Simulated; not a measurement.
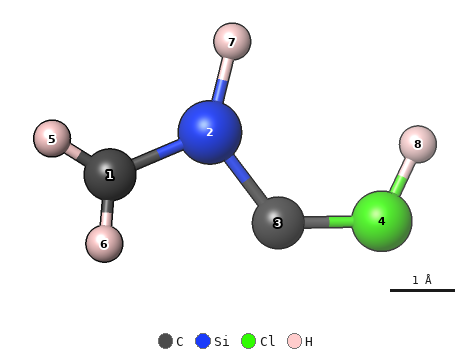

The structure (ball-and-stick view, seen at a tilt; atoms are numbered from 1 in the order of the input).

# Run report: C$_{2}$H$_{4}$ClSi (charge +1), single-point calculation

The run: single-point calculation of C$_{2}$H$_{4}$ClSi, charge +1. Method and program: RHF-CCSD(T), frozen core/def2-TZVPP.

The geometry comes from this level: PBE0-D4/def2-TZVP.

Input:
```yaml
crystal:
  periodic: [false, false, false]
  atoms:
    - {symbol: C, position_ang: [-0.379131, 1.377526, -0.238414]}
    - {symbol: Si, position_ang: [0.751187, 0.053657, -0.124620]}
    - {symbol: C, position_ang: [-0.221831, -1.333879, 0.439996]}
    - {symbol: Cl, position_ang: [0.330997, -2.875841, 0.730145]}
    - {symbol: H, position_ang: [-0.145977, 2.390882, -0.552699]}
    - {symbol: H, position_ang: [-1.415991, 1.185618, 0.024725]}
    - {symbol: H, position_ang: [2.193724, 0.083686, -0.429786]}
    - {symbol: H, position_ang: [1.639952, -3.108266, 0.520861]}
basis:
  gaussian: {orbitals: def2-TZVPP}
total_charge: 1
correlation: {method: ccsd_t}
```

Run on 2 threads of AMD EPYC, 23 GiB of memory available, shared host.

Command:
```bash
dft run in.yaml --threads 2 --pin off --events-out ev --progress --plain --max-ram 4352MiB
```

What the program printed:
```
Functional definition: HF
  name "HF"
  cite "Fock, Z. Phys. 61, 126 (1930) doi:10.1007/BF01340294"
  parent pbe
  exchange = exact_x
  correlation = 0
1185 factors; integrals over basis functions are off by at most 1.3e-3 eV
mean field evaluation 1: about -22471.7122 eV, gradient 4.0e1 eV
mean field evaluation 2: about -22471.9929 eV, gradient 4.0e1 eV
mean field evaluation 4: about -22477.2461 eV, gradient 4.9e0 eV
mean field evaluation 8: about -22477.4326 eV, gradient 9.0e-1 eV
mean field evaluation 16: about -22477.4437 eV, gradient 2.3e-6 eV
mean field evaluation 32: about -22472.3404 eV, gradient 1.5e0 eV
mean field evaluation 64: about -22472.3512 eV, gradient 9.5e-1 eV
mean field evaluation 96: about -22471.6402 eV, gradient 1.1e0 eV
mean field -22477.44373022 eV, -826.0308213270 hartree, gradient 2.8e-6 eV, S^2 0.000000; 0 other end points of the search recorded, 0 dependent functions left out; unrestricted orbitals would lower it
12 core orbitals not correlated: weight in the atoms' cores, before any rotation towards them, 1.000 or more for the frozen orbitals, at most 0.000 for the correlated occupied ones
reference -22477.44373022 eV, -826.0308213270 hartree; 11, 11 occupied and 179, 179 virtual orbitals, 1185 factors
second order -16.83140514 eV of doubles, -0.00000000 eV of singles
cycle   1  -17.34299343 eV  change   -5.1e-1 eV  update   1.4e-1
cycle   2  -17.92153243 eV  change   -5.8e-1 eV  update   5.4e-2
cycle   3  -18.13242815 eV  change   -2.1e-1 eV  update   3.3e-2
cycle   4  -18.13442957 eV  change   -2.0e-3 eV  update   1.2e-2
cycle   5  -18.12173983 eV  change    1.3e-2 eV  update   6.6e-3
cycle   6  -18.12181678 eV  change   -7.7e-5 eV  update   2.2e-3
cycle   7  -18.12169895 eV  change    1.2e-4 eV  update   1.1e-3
cycle   8  -18.12177536 eV  change   -7.6e-5 eV  update   5.9e-4
cycle   9  -18.12182117 eV  change   -4.6e-5 eV  update   3.2e-4
cycle  10  -18.12172980 eV  change    9.1e-5 eV  update   1.2e-4
cycle  11  -18.12171485 eV  change    1.5e-5 eV  update   4.9e-5
cycle  12  -18.12173144 eV  change   -1.7e-5 eV  update   1.8e-5
cycle  13  -18.12174882 eV  change   -1.7e-5 eV  update   7.5e-6
```

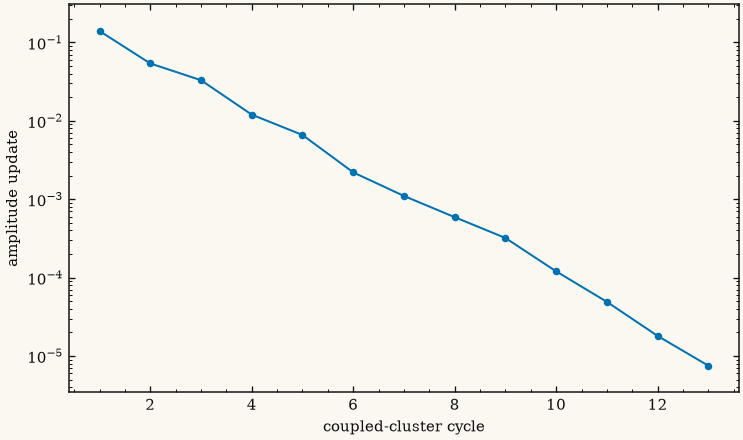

Convergence of the coupled-cluster equations: amplitude update against the coupled-cluster cycle. The residual falls at every step.

```
perturbative correction -1.08845558 eV, -0.0400000046 hartree
Total energy: -22496.65393462 eV, -826.7367833175 hartree
```

Summary:

```csv
quantity,value
outcome,converged
total energy,−22496.6539 eV
mean-field energy,−22477.4437 eV
CCSD correlation,−18.1217 eV
(T) correction,−1.0885 eV
T1 diagnostic,0.026
SCF solution under orbital rotations,stable within restricted orbitals
wall time,26 s (CPU time 49 s)
peak memory,2.4 GiB
```
